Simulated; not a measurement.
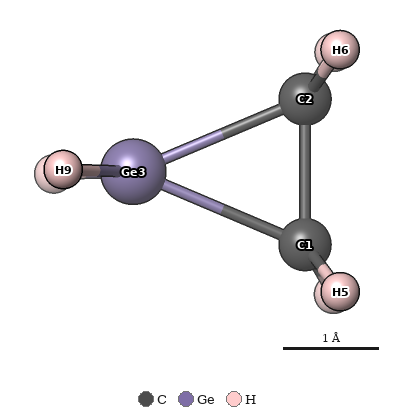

**Figure 1.** The starting structure (ball-and-stick view, seen on its broad side; atoms are numbered from 1 in the order of the input). Sticks mark near contacts. Bond lengths as drawn: C–C 1.53 Å, C–Ge 1.97 Å, C–H 1.10 Å and Ge–H 1.54 Å.

# Geometry relaxation of C2H6Ge

C2H6Ge, computed with RKS PBE0-D4/def2-TZVP.

The geometry: PBE-D4/def2-SVP start. Figures and captions count atoms from 1; the log counts them from 0 in places.

Input:
```yaml
crystal:
  periodic: [false, false, false]
  atoms:
    - {symbol: C, position_ang: [-0.211505, -0.427517, -0.870120]}
    - {symbol: C, position_ang: [0.978206, 0.171789, -0.114802]}
    - {symbol: Ge, position_ang: [-0.691300, 0.226356, 0.920103]}
    - {symbol: H, position_ang: [-0.599643, 0.135029, -1.735652]}
    - {symbol: H, position_ang: [-0.214523, -1.518552, -1.030332]}
    - {symbol: H, position_ang: [1.763985, -0.521839, 0.228214]}
    - {symbol: H, position_ang: [1.382920, 1.129485, -0.482136]}
    - {symbol: H, position_ang: [-1.438631, 1.563552, 1.025386]}
    - {symbol: H, position_ang: [-0.881108, -0.804502, 2.042238]}
basis:
  gaussian: {orbitals: def2-TZVP}
hamiltonian: {xc: pbe0, dispersion: d4}
relax: {f_tol: 0.005, max_steps: 150}
```

Launched with:
```bash
dft run in.yaml --threads 2 --pin off --events-out ev --progress --plain --max-ram 4352MiB
```

What the program printed:
```
Functional definition: PBE0
  name "PBE0"
  cite "Adamo & Barone, J. Chem. Phys. 110, 6158 (1999) doi:10.1063/1.478522"
  cite "Perdew, Burke & Ernzerhof, Phys. Rev. Lett. 77, 3865 (1996) doi:10.1103/PhysRevLett.77.3865"
  parent pbe
  parameter a = 0.25
  parameter kappa = 0.804
  parameter beta = 0.06672455060314922
  exchange = (1 - a)*pbe_x(kappa = kappa, mu = beta*pi^2/3) + a*exact_x
  correlation = pbe_c(beta = beta)
1025 factors; their error is unknown
mean field evaluation 1: about -58669.6511 eV, gradient 6.4e1 eV
mean field evaluation 2: about -58651.1818 eV, gradient 1.0e2 eV
mean field evaluation 4: about -58679.3394 eV, gradient 2.2e0 eV
mean field evaluation 8: about -58679.3544 eV, gradient 6.1e-2 eV
mean field evaluation 16: about -58679.6139 eV, gradient 3.0e-5 eV
mean field -58679.61393130 eV, -2156.4360375044 hartree, gradient 3.0e-5 eV, S^2 0.000000; 0 other end points of the search recorded, 0 dependent functions left out
the calculation of the forces begins
reference -58679.61395980 eV, -2156.4360385516 hartree; 25, 25 occupied and 121, 121 virtual orbitals, 1025 factors
relax step   1: F+E_penalty+E_count = -58679.73498808 eV  Δ(F+E_penalty+E_count) = +0.000e0 eV  max|allowed force component| = 6.042e-1 eV/Å  Δτ_max = 0.0000 Å  (27 SCF iters, accepted)
these checks for a lower state are left out or cut short: starts, cluster_reference, orbital_swaps, neighbouring_geometries, increment
1025 factors; their error is unknown
mean field -58679.64569586 eV, -2156.4372048305 hartree, gradient 1.2e-5 eV, S^2 0.000000; 0 other end points of the search recorded, 0 dependent functions left out
the calculation of the forces begins
reference -58679.64572418 eV, -2156.4372058712 hartree; 25, 25 occupied and 121, 121 virtual orbitals, 1025 factors
relax step   2: F+E_penalty+E_count = -58679.76699516 eV  Δ(F+E_penalty+E_count) = -3.201e-2 eV  max|allowed force component| = 1.811e-1 eV/Å  Δτ_max = 0.0202 Å  (31 SCF iters, accepted)
these checks for a lower state are left out or cut short: starts, cluster_reference, orbital_swaps, neighbouring_geometries, increment
1025 factors; their error is unknown
mean field -58679.64849118 eV, -2156.4373075565 hartree, gradient 1.2e-5 eV, S^2 0.000000; 0 other end points of the search recorded, 0 dependent functions left out
the calculation of the forces begins
reference -58679.64851942 eV, -2156.4373085944 hartree; 25, 25 occupied and 121, 121 virtual orbitals, 1025 factors
relax step   3: F+E_penalty+E_count = -58679.76994986 eV  Δ(F+E_penalty+E_count) = -2.955e-3 eV  max|allowed force component| = 1.411e-2 eV/Å  Δτ_max = 0.0102 Å  (32 SCF iters, accepted)
these checks for a lower state are left out or cut short: starts, cluster_reference, orbital_swaps, neighbouring_geometries, increment
1025 factors; their error is unknown
mean field evaluation 32: about -58679.3920 eV, gradient 3.8e-1 eV
mean field -58679.64861639 eV, -2156.4373121579 hartree, gradient 1.2e-5 eV, S^2 0.000000; 0 other end points of the search recorded, 0 dependent functions left out
the calculation of the forces begins
reference -58679.64864463 eV, -2156.4373131959 hartree; 25, 25 occupied and 121, 121 virtual orbitals, 1025 factors
relax step   4: F+E_penalty+E_count = -58679.77005307 eV  Δ(F+E_penalty+E_count) = -1.032e-4 eV  max|allowed force component| = 6.068e-3 eV/Å  Δτ_max = 0.0030 Å  (32 SCF iters, accepted)
these checks for a lower state are left out or cut short: starts, cluster_reference, orbital_swaps, neighbouring_geometries, increment
1025 factors; their error is unknown
mean field -58679.64861948 eV, -2156.4373122715 hartree, gradient 1.2e-5 eV, S^2 0.000000; 0 other end points of the search recorded, 0 dependent functions left out
the calculation of the forces begins
reference -58679.64864772 eV, -2156.4373133095 hartree; 25, 25 occupied and 121, 121 virtual orbitals, 1025 factors
relax step   5: F+E_penalty+E_count = -58679.77005580 eV  Δ(F+E_penalty+E_count) = -2.723e-6 eV  max|allowed force component| = 9.607e-4 eV/Å  Δτ_max = 0.0004 Å  (32 SCF iters, accepted)
1025 factors; their error is unknown
mean field evaluation 64: about -58679.6486 eV, gradient 1.3e-3 eV
```

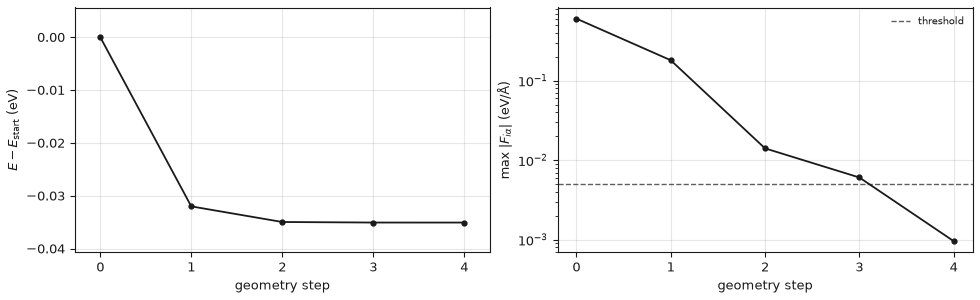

**Figure 2.** Progress of the relaxation, step by step (the first geometry is step 0 here and step 1 in the log).

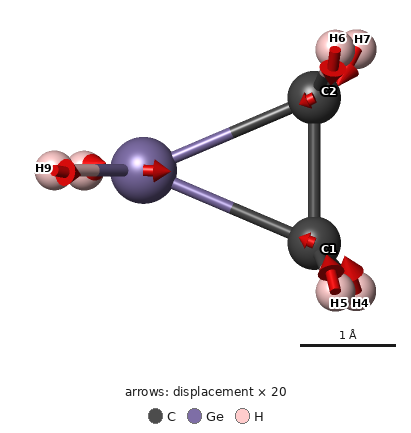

**Figure 3.** The starting structure with the displacements as red arrows, magnified 20 times (ball-and-stick view, seen at a tilt). The two geometries are laid on each other by the best rigid fit. Over 4 geometry steps the energy falls by 0.035 eV. The largest force component goes from 0.6 to 0.00096 eV/Å. The largest moves after the best rigid fit, 0.025 Å, are those of H4, H6 and H7. By element the largest moves are H 0.025 Å, Ge 0.015 Å, C 0.009 Å. Among the contacts that change: C1–Ge3 1.965 → 1.943 Å, C1–H4 1.103 → 1.084 Å, Ge3–H8 1.535 → 1.522 Å, C1–C2 1.531 → 1.524 Å. (Atoms are counted from 1 in the order of the input.)

```
mean field -58679.64861948 eV, -2156.4373122715 hartree, gradient 1.2e-5 eV, S^2 0.000000; 1 other end points of the search recorded, 0 dependent functions left out
the calculation of the forces begins
reference -58679.64864772 eV, -2156.4373133095 hartree; 25, 25 occupied and 121, 121 virtual orbitals, 1025 factors
Total energy: -58679.77008404 eV, -2156.4417760118 hartree
Atom 0 at    -0.213768    -0.425190    -0.861862 Å, force     0.000840     0.000397     0.000166 eV/Å
Atom 1 at     0.970467     0.172114    -0.110298 Å, force    -0.000569    -0.000961    -0.000678 eV/Å
Atom 2 at    -0.683029     0.223123     0.908427 Å, force    -0.000030     0.000566    -0.000365 eV/Å
Atom 3 at    -0.584341     0.129114    -1.716997 Å, force    -0.000086    -0.000004     0.000256 eV/Å
Atom 4 at    -0.205714    -1.497814    -1.020718 Å, force     0.000267    -0.000044     0.000008 eV/Å
Atom 5 at     1.743374    -0.514759     0.216255 Å, force     0.000103    -0.000129    -0.000090 eV/Å
Atom 6 at     1.364730     1.112136    -0.480085 Å, force    -0.000244     0.000064     0.000259 eV/Å
Atom 7 at    -1.424077     1.548135     1.023125 Å, force    -0.000280     0.000005     0.000322 eV/Å
Atom 8 at    -0.879241    -0.793060     2.025051 Å, force    -0.000002     0.000105     0.000122 eV/Å
Dipole moment:     0.012914    -0.004292    -0.016946 e Å
```

Trajectory as extended XYZ (Å, eV, eV/Å), 5 frames, from step=1 to step=5:
```
9
Properties=species:S:1:pos:R:3:forces:R:3 step=1 energy=-58679.73499
C    -0.2115   -0.4275   -0.8701   -0.1517  -0.1045  -0.1408
C     0.9782    0.1718   -0.1148    0.2083   0.0815   0.0706
Ge   -0.6913    0.2264    0.9201    0.2205  -0.0728  -0.2961
H    -0.5996    0.1350   -1.7357    0.2489  -0.2980   0.4776
H    -0.2145   -1.5186   -1.0303    0.0358   0.6042   0.0892
H     1.7640   -0.5218    0.2282   -0.4473   0.3600  -0.2160
H     1.3829    1.1295   -0.4821   -0.2394  -0.5320   0.1759
H    -1.4386    1.5636    1.0254    0.1086  -0.2065   0.0021
H    -0.8811   -0.8045    2.0422    0.0164   0.1681  -0.1624
9
Properties=species:S:1:pos:R:3:forces:R:3 step=2 energy=-58679.76699
C    -0.2131   -0.4258   -0.8633   -0.0526  -0.0190  -0.0298
C     0.9715    0.1720   -0.1115    0.0534   0.0210   0.0365
Ge   -0.6877    0.2251    0.9148    0.1358  -0.0477  -0.1811
H    -0.5850    0.1307   -1.7227    0.0519  -0.0806   0.1392
H    -0.2043   -1.5029   -1.0256   -0.0050   0.1653   0.0367
H     1.7483   -0.5180    0.2161   -0.1269   0.1048  -0.0422
H     1.3704    1.1148   -0.4838   -0.0723  -0.1390   0.0609
H    -1.4301    1.5511    1.0271    0.0132  -0.0227  -0.0018
H    -0.8815   -0.7933    2.0316    0.0026   0.0179  -0.0185
9
Properties=species:S:1:pos:R:3:forces:R:3 step=3 energy=-58679.76995
C    -0.2130   -0.4252   -0.8623   -0.0141  -0.0022  -0.0007
C     0.9707    0.1719   -0.1111    0.0055   0.0045   0.0124
Ge   -0.6822    0.2229    0.9074   -0.0098   0.0037   0.0124
H    -0.5872    0.1293   -1.7154    0.0078   0.0067  -0.0104
H    -0.2083   -1.4976   -1.0207    0.0116  -0.0095  -0.0031
H     1.7428   -0.5137    0.2193    0.0059  -0.0117  -0.0077
H     1.3657    1.1124   -0.4779    0.0007   0.0054  -0.0133
H    -1.4235    1.5475    1.0202   -0.0043   0.0045   0.0044
H    -0.8766   -0.7937    2.0235   -0.0033  -0.0013   0.0060
9
Properties=species:S:1:pos:R:3:forces:R:3 step=4 energy=-58679.77005
C    -0.2135   -0.4252   -0.8619   -0.0061  -0.0012   0.0004
C     0.9704    0.1719   -0.1106    0.0018   0.0029   0.0055
Ge   -0.6831    0.2232    0.9085    0.0033  -0.0014  -0.0043
H    -0.5846    0.1291   -1.7168    0.0009   0.0010  -0.0011
H    -0.2058   -1.4978   -1.0208    0.0010  -0.0008   0.0001
H     1.7433   -0.5147    0.2165    0.0004  -0.0012  -0.0007
H     1.3648    1.1121   -0.4798    0.0000   0.0005  -0.0016
H    -1.4241    1.5482    1.0228   -0.0006   0.0005   0.0006
H    -0.8789   -0.7931    2.0250   -0.0007  -0.0002   0.0011
9
Properties=species:S:1:pos:R:3:forces:R:3 step=5 energy=-58679.77006
C    -0.2138   -0.4252   -0.8619    0.0008   0.0004   0.0002
C     0.9705    0.1721   -0.1103   -0.0006  -0.0010  -0.0007
Ge   -0.6830    0.2231    0.9084    0.0000   0.0006  -0.0004
H    -0.5843    0.1291   -1.7170   -0.0001   0.0000   0.0003
H    -0.2057   -1.4978   -1.0207    0.0003   0.0000   0.0000
H     1.7434   -0.5148    0.2163    0.0001  -0.0001  -0.0001
H     1.3647    1.1121   -0.4801   -0.0002   0.0001   0.0003
H    -1.4241    1.5481    1.0231   -0.0003   0.0000   0.0003
H    -0.8792   -0.7931    2.0251    0.0000   0.0001   0.0001
```

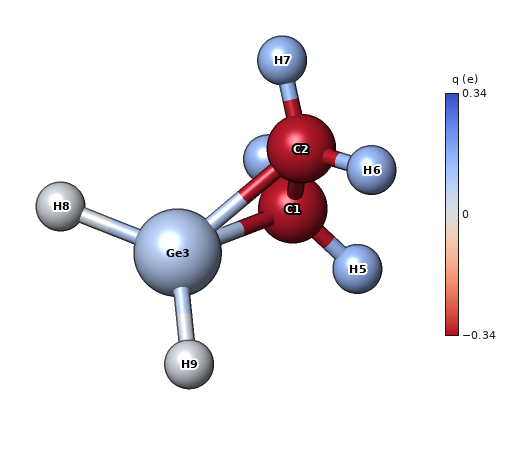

**Figure 4.** Mulliken charges, as the colour of each atom (ball-and-stick view, seen at a tilt; atoms are numbered from 1 in the order of the input). By element: C −0.33, Ge +0.08 and H +0.02 to +0.14 e.

Key numbers:

```csv
quantity,value
outcome,converged
total energy,−58679.7701 eV
mean-field energy,−58679.6486 eV
dispersion energy,−0.1214 eV
SCF solution under orbital rotations,stable
largest force (length of the vector) at the end,0.001 eV/Å
dipole moment,0.10 D
hardware,"2 threads of Arm Neoverse V1, 23 GiB of memory available, shared host"
wall time,20 s (CPU time 38 s)
peak memory,0.31 GiB
```
